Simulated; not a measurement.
# Counting the atoms in a cell of Ge

Ge in the tetragonal space group P4₃2₁2, a = 5.871 Å and c = 6.939 Å. This is the relaxed structure, by LDA.

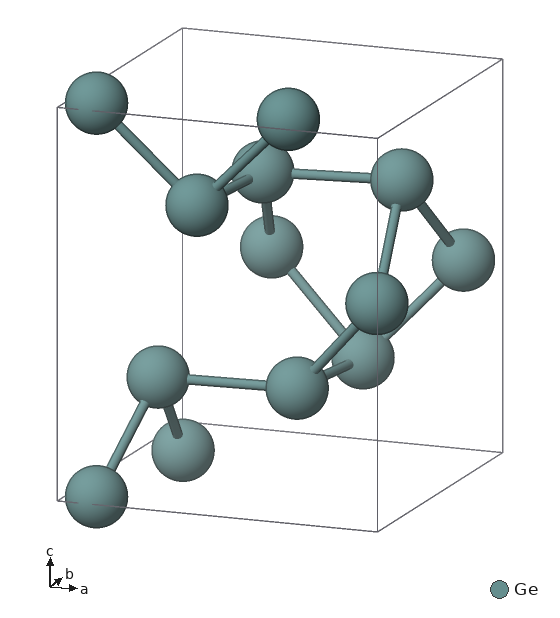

The picture shows more atoms than one cell owns: a corner is shared by eight cells, an edge by four and a face by two. That gives:

| element | place | drawn | share of each | atoms |
| --- | --- | --- | --- | --- |
| Ge | on a face | 2 | 1/2 | 1 |
| Ge | inside | 11 | 1 | 11 |

So the cell holds 12 Ge.

Its volume is 239.18 Å³ and the atoms in it weigh 871.56 u, so the density is 871.56 × 1.6605 / 239.18 = 6.05 g/cm³.

Ge normally takes another structure (Fd3̄m).

The underlying crystal structure is not the ambient form of Ge, or its cell was measured under non-ambient conditions.

Cost of the run (cell relaxation, LDA, Ge, 12 atoms, k-mesh 4×4×4, cutoff 420 eV): 70 s of wall time on 4 threads of Arm Neoverse V1, shared host.
